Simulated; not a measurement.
# Structure of GdSi₂

GdSi₂ (space group I4₁/amd, No. 141), with a = 4.000 Å and c = 14.129 Å. The picture shows the structure after relaxing cell and atoms with PBEsol.

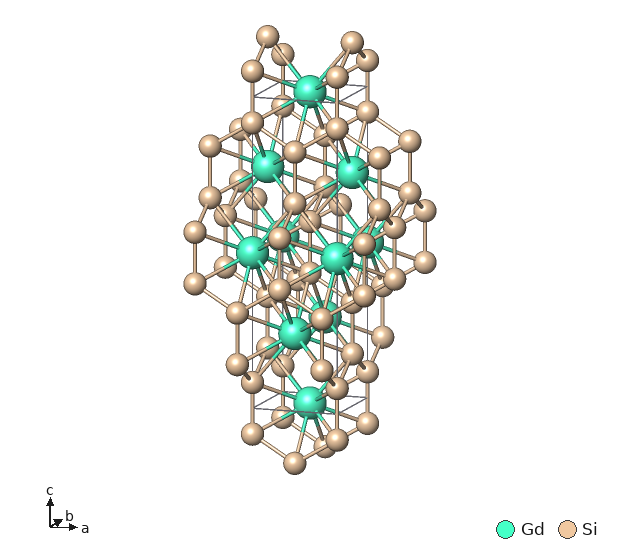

The frame is the conventional cell. Atoms beyond the cell are drawn where they complete the neighbours of those inside.

**How many Si atoms surround each Gd, and how far away?** Twelve Si, 3.06–3.09 Å away.

**And seen from Si: to which atoms is it bound?** To six Gd and three Si.

The run says nothing on whether this crystal structure is the stable one.

Run time: 9 min on 1 thread of Arm Neoverse V2, shared host (cell relaxation, PBEsol, spin-polarised, GdSi2, 6 atoms, k-mesh 10×10×6, cutoff 420 eV).
